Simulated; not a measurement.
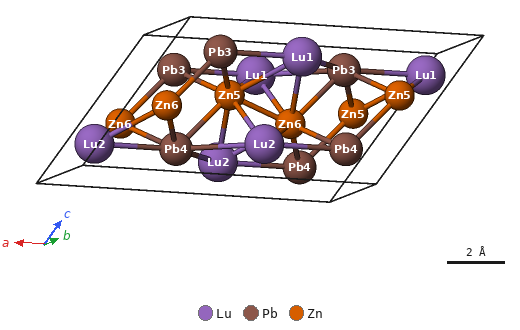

Figure 1. The structure (ball-and-stick view of the cell 2 times as large as that of the calculation, set on its symmetry axes, seen at an oblique angle; atoms are numbered from 1 in the order of the input). An atom can appear more than once, as a periodic image.

Single-point calculation of LuZnPb

- system: LuZnPb (6 atoms in the cell)
- method: DFT, r2SCAN, plane waves, PAW, no spin polarisation

The structure derives from a Materials Project entry. Figures and captions count atoms from 1; the log counts them from 0 in places.

### Input file
```yaml
crystal:
  lattice:
    - [5.5819699192, -2.191228869, 0.4438784817]
    - [5.5819699192, 2.191228869, 0.4438784817]
    - [-4.5265643749, 0.0, 5.2247540021]
  atoms:
    - { symbol: Lu, position: [0.541237538, 0.541237538, 0.7886980791] }
    - { symbol: Lu, position: [0.458762462, 0.458762462, 0.2113019209] }
    - { symbol: Pb, position: [0.8194505803, 0.8194505803, 0.7886270131] }
    - { symbol: Pb, position: [0.1805494197, 0.1805494197, 0.2113729869] }
    - { symbol: Zn, position: [0.1326336739, 0.1326336739, 0.579686971] }
    - { symbol: Zn, position: [0.8673663261, 0.8673663261, 0.420313029] }
basis:
  ecutwfc: 500
kpoints:
  mp_grid: { grid: [8, 8, 6] }
hamiltonian:
  xc: r2scan
scf:
  occupations: { method: fermi_dirac, width: 0.2 }
  algorithm: density_mixing
output:
  forces: true
  eigenvalues: true
  stress: true
```

Run on 8 threads of Arm Neoverse V2, 24 GiB of memory available, shared host.

Launch command:
```bash
dft run input.yaml --threads 8 --pin off --max-ram 14336MiB --backend cpu --events-out ev --progress --plain --runs-dir out
```

### Log
```
band count auto-derived: 64, from the close of a first SCF at 62 (N_el = 102.0; filled up to band 51; 62 by the electrons, moments and atoms)
Engine: dft, aarch64-unknown-linux-gnu
Pseudopotentials: kind: paw
Pseudopotential: Lu, paw, valence charge 25, recommended cutoff 500 eV (meta_gga), Lu.paw
Pseudopotential: Pb, paw, valence charge 14, recommended cutoff 500 eV (meta_gga), Pb.paw
Pseudopotential: Zn, paw, valence charge 12, recommended cutoff 500 eV (meta_gga), Zn.paw
Functional definition: r2SCAN
  parameter k0 = 0.174
  parameter k1 = 0.065
  parameter a1 = 4.9479
  exchange = r2scan_x(k0 = k0, k1 = k1, a1 = a1)
  correlation = r2scan_c
Crystal: 6 atoms, lattice volume = 136.617 Å³
Basis set: ecut = 500 eV, 3447 PW (Γ), exchange–correlation on 180×180×216 points (64 copies of the dense FFT grid, shifted against one another)
Bands: 62, of which v1, the nominal top of the filled ones, is band 51 counted from 1 (50 counted from 0)
Symmetry: 4 space group operations
Space group: C2/m (ITA 12), of the structure as read, at distance tolerance 5.2e-5 Å
k-points: 114 of 384
Non-local potential: Lu, projectors of the file, l = 0: 3, l = 1: 2, l = 2: 2, l = 3: 3
Non-local potential: Pb, projectors of the file, l = 0: 2, l = 1: 2, l = 2: 2, l = 3: 2
Non-local potential: Zn, projectors of the file, l = 0: 2, l = 1: 2, l = 2: 3, l = 3: 1
PAW form: soft (Blöchl's): semilocal exchange-correlation on the pseudo side does not see the compensation charge
PAW frozen core: Lu, regenerated for the run's functional (the file was generated under x = pbe(κ = 0.804, μ = 0.2195149727645171), c = pbe(β = 0.06672455060314922))
PAW frozen core: Pb, regenerated for the run's functional (the file was generated under x = pbe(κ = 0.804, μ = 0.2195149727645171), c = pbe(β = 0.06672455060314922))
PAW frozen core: Zn, regenerated for the run's functional (the file was generated under x = pbe(κ = 0.804, μ = 0.2195149727645171), c = pbe(β = 0.06672455060314922))
PAW one-centre angular grid: Lu, 974 points (default); XC on 160 Gauss nodes
PAW one-centre angular grid: Pb, 590 points (default); XC on 160 Gauss nodes
PAW one-centre angular grid: Zn, 590 points (default); XC on 261 of its mesh's 2673 points in the sphere
Initial density: superposition of atomic densities (neutral atoms: chi_scale 0, normalization atom), corrected by the library's trained network
Initial wavefunctions: pseudopotential atomic-orbital guess
Functional: x = r2scan, c = r2scan; τ floored in thin density (d = 2e-4 eV/Å³)
SCF iter   1: F=—  HF=-59982.676505 eV  |F-HF|=—  |Δ(HF+E_count)|=         —  Δρ=1.30e-2  dr2=1.49e-1  dr2_τ=4.05e-2  ethr=1.77e-3  ⟨swp⟩=6.6  Hψ=27922  notcnv=0
preconditioner: auto → Kerker (q_TF=auto, 2.599 Å⁻¹)  [metal: Δε(μ)=0.013 eV  Ē_g=14.254 eV  σ=0.200 eV  W_gap=0.02  n_scr=44 (ndim 8)  ℏωp=31.4 eV  f_vac=0.000  D(μ)=2.35/eV (n_scr^D=14)]
SCF iter   2: F=—  HF=-59982.679000 eV  |F-HF|=—  |Δ(HF+E_count)|=   2.49e-3  Δρ=5.32e-3  dr2=3.85e-2  dr2_τ=5.78e-3  ethr=1.46e-4  ⟨swp⟩=2.9  Hψ=19784  notcnv=0
SCF iter   3: F=—  HF=-59982.660621 eV  |F-HF|=—  |Δ(HF+E_count)|=   1.84e-2  Δρ=3.55e-3  dr2=2.06e-2  dr2_τ=4.11e-4  ethr=3.78e-5  ⟨swp⟩=2.0  Hψ=12525  notcnv=0
SCF iter   4: F=—  HF=-59982.659875 eV  |F-HF|=—  |Δ(HF+E_count)|=   7.46e-4  Δρ=1.87e-3  dr2=6.06e-3  dr2_τ=1.64e-4  ethr=2.02e-5  ⟨swp⟩=2.0  Hψ=13482  notcnv=0
SCF iter   5: F=—  HF=-59982.658108 eV  |F-HF|=—  |Δ(HF+E_count)|=   1.77e-3  Δρ=7.65e-4  dr2=8.75e-4  dr2_τ=1.60e-5  ethr=5.94e-6  ⟨swp⟩=2.0  Hψ=10710  notcnv=0
SCF iter   6: F=—  HF=-59982.658278 eV  |F-HF|=—  |Δ(HF+E_count)|=   1.70e-4  Δρ=2.66e-4  dr2=1.64e-4  dr2_τ=2.86e-6  ethr=8.58e-7  ⟨swp⟩=2.0  Hψ=12943  notcnv=0
SCF iter   7: F=—  HF=-59982.658306 eV  |F-HF|=—  |Δ(HF+E_count)|=   2.80e-5  Δρ=6.69e-5  dr2=8.57e-6  dr2_τ=7.23e-7  ethr=1.61e-7  ⟨swp⟩=2.0  Hψ=11010  notcnv=0
SCF iter   8: F=—  HF=-59982.658284 eV  |F-HF|=—  |Δ(HF+E_count)|=   2.25e-5  Δρ=2.31e-5  dr2=1.58e-6  dr2_τ=1.92e-8  ethr=8.40e-9  ⟨swp⟩=2.0  Hψ=13112  notcnv=0
SCF iter   9: F=—  HF=-59982.658284 eV  |F-HF|=—  |Δ(HF+E_count)|=   5.06e-7  Δρ=8.60e-6  dr2=2.71e-7  dr2_τ=5.84e-9  ethr=1.55e-9  ⟨swp⟩=2.0  Hψ=10894  notcnv=0
SCF iter  10: F=-59982.658284 eV  HF=-59982.658284 eV  |F-HF|=3.49e-10  |Δ(HF+E_count)|=   9.20e-8  Δρ=3.53e-6  dr2=1.73e-8  dr2_τ=2.21e-10  ethr=9.80e-11  ⟨swp⟩=8.4  Hψ=38576  notcnv=0
SCF 1, on 62 bands, converged in 10 iterations: F = -59982.658284 eV; the run's SCF on all bands comes behind
  greatest PAW one-centre occupation: 0.996 electrons in one spin orbital (limit 2), on the Lu atom at site 1 (counted from 0), in its partial waves of l = 0
The result of the SCF on 62 bands, without a stress, told ahead of the SCF on all bands, whose result is the run's:
SCF converged after 10 iterations
Free energy (F): -59982.658284 eV
Harris-Foulkes:  -59982.658284 eV  (|F-HF|=3.49e-10)
Internal energy: -59982.347673 eV  (E = F + TS)
E sigma→0 (E₀):  -59982.502979 eV
Entropy (-TS):   -0.310611 eV (-51.769 meV/atom)
Fermi energy:    13.412188 eV
--- Per-component energies (eV) ---
  E_band       = 55.015809
  E_kinetic    = 1684.008713
  E_local      = -18831.918927  (includes V_loc(G=0)·N_el)
  E_nonlocal   = 3066.183250
  E_hartree    = 7920.762393
  E_xc         = -1093.594164
  E_vxc        = -984.040820  (∫ρ·V_xc dr)
  E_paw        = -39334.067758  (= ΣΔE_a)
  E_vpaw       = -780.718584  (= ΣTr[D̂ρ^β])
  E_aug_tail   = -0.000036  (compensation charges beyond the density's cutoff)
  E_vtau       = 59.977211  (kinetic-family band-sum trace: ∫τ·v_τ [+ j·A + Jᵃ·Aᵃ] dr)
  E_ewald      = -13396.641958
  E_core_change = 2.920813  (= ΣΔE_core)
  E_smearing   = -0.310611  (= −TS)
  E_closure    = 0.000000  (closes the sum)
  Σ components = -59982.658284   (vs F -59982.658284, Δ=0.00e0)
--- Forces (eV/Å), atoms counted from 1 ---
  atom   1  Lu     0.00911092     0.00000000     0.02683281
  atom   2  Lu    -0.00911092    -0.00000000    -0.02683281
  atom   3  Pb     0.04548903     0.00000000    -0.01952938
  atom   4  Pb    -0.04548903     0.00000000     0.01952938
  atom   5  Zn    -0.03811620     0.00000000     0.02644653
  atom   6  Zn     0.03811620     0.00000000    -0.02644653
  max |Σ_I F_I| component: 1.39e-17 eV/Å
--- Band table (eV; the first three rows and the last of 114) ---
  k-point 0: bands = ["-45.0600", "-45.0520", "-15.1503", "-15.1383", "-15.1376", "-15.0987", "-15.0795", "-14.9411", "-4.0879", "-4.0515", "-4.0211", "-3.9919", "-3.9803", "-3.9619", "-3.9423", "-3.9378", "-3.9023", "-3.8594", "1.9788", "4.3629", "5.2989", "5.4343", "5.5149", "5.5743", "5.6351", "5.6891", "5.7991", "5.8379", "5.8611", "6.1164", "7.7352", "7.7814", "7.7889", "7.7921", "7.7993", "7.8024", "7.8040", "7.8041", "7.8062", "7.8075", "7.8098", "7.8145", "7.8331", "7.8375", "8.7033", "10.1294", "10.3363", "11.0422", "11.8044", "11.8731", "11.9365", "13.4371", "15.2102", "15.3308", "16.4161", "16.6644", "16.8497", "17.2206", "17.3011", "17.6418", "17.7288", "17.9516"]
  k-point 1: bands = ["-45.0594", "-45.0526", "-15.1528", "-15.1371", "-15.1238", "-15.0975", "-15.0806", "-14.9544", "-4.0925", "-4.0569", "-4.0228", "-3.9846", "-3.9836", "-3.9587", "-3.9429", "-3.9349", "-3.9042", "-3.8564", "2.1184", "4.2194", "5.2994", "5.4321", "5.4989", "5.5843", "5.6349", "5.6873", "5.7982", "5.8302", "5.8534", "5.9995", "7.7346", "7.7794", "7.7874", "7.7921", "7.7974", "7.7986", "7.8001", "7.8026", "7.8106", "7.8117", "7.8134", "7.8134", "7.8302", "7.8363", "8.4601", "9.9322", "10.5801", "11.3585", "11.7615", "12.2672", "12.5998", "13.4111", "14.7145", "14.9894", "15.9162", "16.4681", "16.9546", "17.0278", "17.1149", "17.8531", "18.0689", "18.1366"]
  k-point 2: bands = ["-45.0580", "-45.0540", "-15.1556", "-15.1358", "-15.0943", "-15.0884", "-15.0837", "-14.9904", "-4.0986", "-4.0656", "-4.0314", "-3.9883", "-3.9713", "-3.9540", "-3.9433", "-3.9250", "-3.9097", "-3.8521", "2.5186", "3.7624", "5.3008", "5.4278", "5.4773", "5.6026", "5.6343", "5.6839", "5.7571", "5.7962", "5.8467", "5.8755", "7.7404", "7.7768", "7.7831", "7.7922", "7.7948", "7.7961", "7.7974", "7.8016", "7.8056", "7.8120", "7.8186", "7.8198", "7.8277", "7.8322", "8.2028", "9.5492", "11.0009", "11.8019", "12.6603", "12.7475", "13.1069", "13.8434", "13.9411", "14.4262", "15.4910", "16.2942", "16.4043", "16.8116", "17.2367", "17.3362", "17.9364", "18.0307"]
  k-point 113: bands = ["-45.0563", "-45.0557", "-15.1520", "-15.1450", "-15.0905", "-15.0868", "-15.0456", "-15.0334", "-4.0826", "-4.0578", "-4.0078", "-3.9896", "-3.9804", "-3.9640", "-3.9384", "-3.9349", "-3.9144", "-3.8667", "2.6592", "3.9379", "5.2783", "5.4072", "5.4248", "5.6201", "5.6632", "5.6635", "5.6947", "5.8490", "5.9385", "5.9620", "7.3631", "7.7761", "7.7906", "7.7908", "7.7922", "7.7948", "7.7985", "7.8004", "7.8007", "7.8083", "7.8223", "7.8255", "7.8266", "7.8287", "7.9164", "8.9750", "11.2451", "11.8318", "12.2250", "12.8324", "13.3107", "13.7764", "14.7765", "15.4863", "15.8578", "15.8908", "15.9490", "16.8711", "17.3125", "17.3412", "17.7149", "17.8764"]
Bands: 64, of which v1, the nominal top of the filled ones, is band 51 counted from 1 (50 counted from 0)
Initial density: handed on by an earlier stage of this run
iter 1 solved again at ethr=1.13e-7 eV; its pass at ethr=3.10e-3 eV (dr2=1.15e-4 eV) is discarded
SCF iter   1: F=—  HF=-59982.658304 eV  |F-HF|=—  |Δ(HF+E_count)|=         —  Δρ=3.31e-6  dr2=1.60e-8  dr2_τ=2.29e-10  ethr=1.13e-7  ⟨swp⟩=4.0  Hψ=52607  notcnv=0
eigensolver tolerance schedule: the retry pair's looser diagonalisation over-reported the residual by 7220.09 of it (diagonalisation noise at 0.36 of the residual, at the tolerance the schedule requests for it); recorded, not acted on — ethr = c·dr2/N_el stays at c = 1.0e-1
preconditioner: auto → Kerker (q_TF=auto, 2.599 Å⁻¹)  [metal: Δε(μ)=0.008 eV  Ē_g=14.461 eV  σ=0.200 eV  W_gap=0.01  n_scr=44 (ndim 8)  ℏωp=31.4 eV  f_vac=0.000  D(μ)=2.34/eV (n_scr^D=14)]
SCF iter   2: F=—  HF=-59982.658284 eV  |F-HF|=—  |Δ(HF+E_count)|=   1.94e-5  Δρ=2.63e-6  dr2=1.20e-8  dr2_τ=2.42e-10  ethr=1.57e-11  ⟨swp⟩=9.8  Hψ=45929  notcnv=0
SCF iter   3: F=-59982.658284 eV  HF=-59982.658284 eV  |F-HF|=3.42e-9  |Δ(HF+E_count)|=   3.25e-9  Δρ=1.24e-6  dr2=4.43e-9  dr2_τ=1.17e-10  ethr=1.18e-11  ⟨swp⟩=3.0  Hψ=29343  notcnv=0
SCF 2 converged in 3 iterations: F = -59982.658284 eV  dr2 = 4.43e-9
```

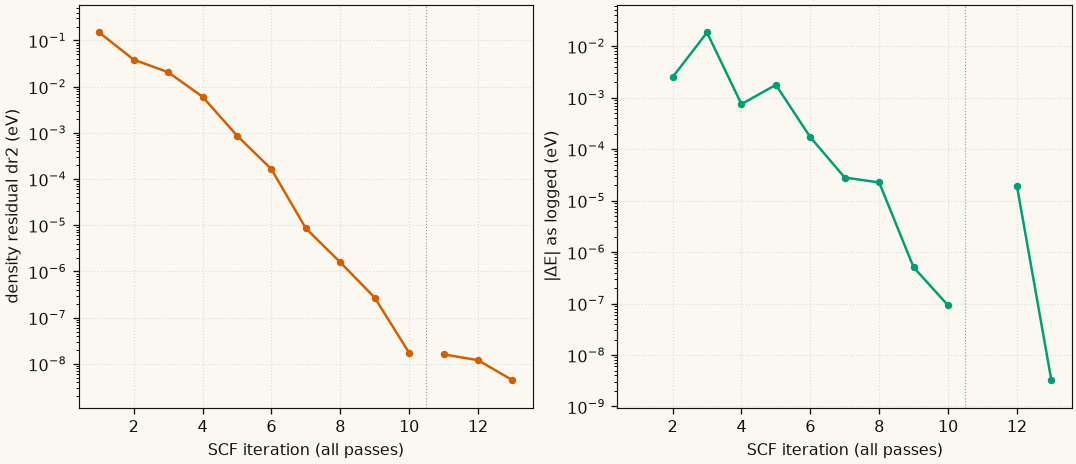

Figure 2. Convergence of the self-consistent field: density residual dr2 and size of the energy change against the SCF iteration. The dotted line parts a first SCF on fewer bands from the closing SCF on all bands, which starts from the first one's density. The passes take 10 and 3 iterations.

```
SCF converged after 13 iterations (10 of them on 62 bands)
Free energy (F): -59982.658284 eV
Harris-Foulkes:  -59982.658284 eV  (|F-HF|=3.42e-9)
Internal energy: -59982.347673 eV  (E = F + TS)
E sigma→0 (E₀):  -59982.502979 eV
Entropy (-TS):   -0.310611 eV (-51.769 meV/atom)
Fermi energy:    13.412190 eV
--- Per-component energies (eV) ---
  E_band       = 55.015676
  E_kinetic    = 1684.008513
  E_local      = -18831.919896  (includes V_loc(G=0)·N_el)
  E_nonlocal   = 3066.184008
  E_hartree    = 7920.763068
  E_xc         = -1093.594158
  E_vxc        = -984.040790  (∫ρ·V_xc dr)
  E_paw        = -39334.068028  (= ΣΔE_a)
  E_vpaw       = -780.719108  (= ΣTr[D̂ρ^β])
  E_aug_tail   = -0.000036  (compensation charges beyond the density's cutoff)
  E_vtau       = 59.977210  (kinetic-family band-sum trace: ∫τ·v_τ [+ j·A + Jᵃ·Aᵃ] dr)
  E_ewald      = -13396.641958
  E_core_change = 2.920813  (= ΣΔE_core)
  E_smearing   = -0.310611  (= −TS)
  E_closure    = -0.000000  (closes the sum)
  Σ components = -59982.658284   (vs F -59982.658284, Δ=0.00e0)
--- Forces (eV/Å), atoms counted from 1 ---
  atom   1  Lu     0.00913299     0.00000000     0.02684446
  atom   2  Lu    -0.00913299    -0.00000000    -0.02684446
  atom   3  Pb     0.04549471     0.00000000    -0.01953372
  atom   4  Pb    -0.04549471     0.00000000     0.01953372
  atom   5  Zn    -0.03810253     0.00000000     0.02645349
  atom   6  Zn     0.03810253     0.00000000    -0.02645349
  max |Σ_I F_I| component: 0.00e0 eV/Å
--- Stress (GPa, compression-positive) ---
        0.342706       0.000000      -0.132139
        0.000000      -0.026033       0.000000
       -0.132139       0.000000       0.133192
  P = ⅓ Tr σ = 0.1500 GPa (1.500 kbar)
--- Band table (eV; the first three rows and the last of 114) ---
  k-point 0: bands = ["-45.0600", "-45.0520", "-15.1503", "-15.1382", "-15.1375", "-15.0987", "-15.0795", "-14.9411", "-4.0879", "-4.0515", "-4.0211", "-3.9919", "-3.9803", "-3.9619", "-3.9423", "-3.9378", "-3.9023", "-3.8594", "1.9788", "4.3629", "5.2989", "5.4343", "5.5149", "5.5743", "5.6351", "5.6891", "5.7991", "5.8379", "5.8610", "6.1164", "7.7353", "7.7814", "7.7889", "7.7922", "7.7993", "7.8025", "7.8040", "7.8041", "7.8062", "7.8075", "7.8098", "7.8145", "7.8331", "7.8375", "8.7033", "10.1294", "10.3363", "11.0422", "11.8043", "11.8731", "11.9365", "13.4371", "15.2102", "15.3308", "16.4161", "16.6644", "16.8497", "17.2206", "17.3010", "17.6418", "17.7288", "17.9516", "18.6862", "19.5269"]
  k-point 1: bands = ["-45.0594", "-45.0525", "-15.1528", "-15.1371", "-15.1238", "-15.0975", "-15.0806", "-14.9544", "-4.0925", "-4.0569", "-4.0228", "-3.9846", "-3.9836", "-3.9587", "-3.9429", "-3.9349", "-3.9043", "-3.8564", "2.1184", "4.2194", "5.2993", "5.4321", "5.4989", "5.5843", "5.6348", "5.6873", "5.7981", "5.8301", "5.8534", "5.9994", "7.7346", "7.7794", "7.7874", "7.7921", "7.7974", "7.7986", "7.8001", "7.8026", "7.8106", "7.8118", "7.8134", "7.8135", "7.8302", "7.8363", "8.4601", "9.9322", "10.5801", "11.3585", "11.7615", "12.2672", "12.5998", "13.4111", "14.7145", "14.9894", "15.9162", "16.4681", "16.9546", "17.0277", "17.1149", "17.8531", "18.0689", "18.1366", "18.5171", "19.2486"]
  k-point 2: bands = ["-45.0580", "-45.0540", "-15.1555", "-15.1358", "-15.0943", "-15.0884", "-15.0837", "-14.9904", "-4.0986", "-4.0656", "-4.0314", "-3.9883", "-3.9713", "-3.9540", "-3.9433", "-3.9251", "-3.9097", "-3.8522", "2.5186", "3.7624", "5.3008", "5.4278", "5.4773", "5.6025", "5.6343", "5.6838", "5.7571", "5.7962", "5.8467", "5.8754", "7.7404", "7.7768", "7.7831", "7.7922", "7.7948", "7.7961", "7.7974", "7.8016", "7.8056", "7.8120", "7.8186", "7.8198", "7.8277", "7.8322", "8.2028", "9.5492", "11.0009", "11.8019", "12.6603", "12.7475", "13.1069", "13.8434", "13.9411", "14.4262", "15.4910", "16.2942", "16.4043", "16.8116", "17.2367", "17.3362", "17.9364", "18.0307", "18.2882", "18.7298"]
  k-point 113: bands = ["-45.0563", "-45.0557", "-15.1520", "-15.1450", "-15.0904", "-15.0868", "-15.0455", "-15.0334", "-4.0826", "-4.0578", "-4.0079", "-3.9896", "-3.9804", "-3.9640", "-3.9384", "-3.9349", "-3.9144", "-3.8667", "2.6592", "3.9379", "5.2783", "5.4072", "5.4248", "5.6200", "5.6632", "5.6634", "5.6947", "5.8490", "5.9385", "5.9620", "7.3631", "7.7761", "7.7907", "7.7909", "7.7923", "7.7948", "7.7985", "7.8004", "7.8007", "7.8084", "7.8223", "7.8255", "7.8266", "7.8287", "7.9164", "8.9750", "11.2451", "11.8318", "12.2250", "12.8324", "13.3107", "13.7764", "14.7765", "15.4863", "15.8578", "15.8908", "15.9491", "16.8711", "17.3125", "17.3412", "17.7149", "17.8764", "18.2759", "19.1547"]
```

### Key numbers

```csv
quantity,value
outcome,converged
space group (tolerance 0.01 Å),C2/m (12)
electrons treated,102
free energy,−59982.6583 eV
Fermi energy,13.412 eV
gap on the k-point mesh,none (metallic)
pressure,0.15 GPa
largest force (length of the vector),0.050 eV/Å
wall time,33 s (CPU time 4.4 min)
peak memory,1.8 GiB
```

### Notes

Settings chosen away from the usual ones: scf.algorithm set to density_mixing; scf.occupations.method set to fermi_dirac (from gaussian); scf.occupations.width set to 0.2 (from 0.05). These settings are looser than, or depart from, a standard set-up, so the numbers are not reference values for this system. Spin–orbit coupling is left out, which matters for Pb.
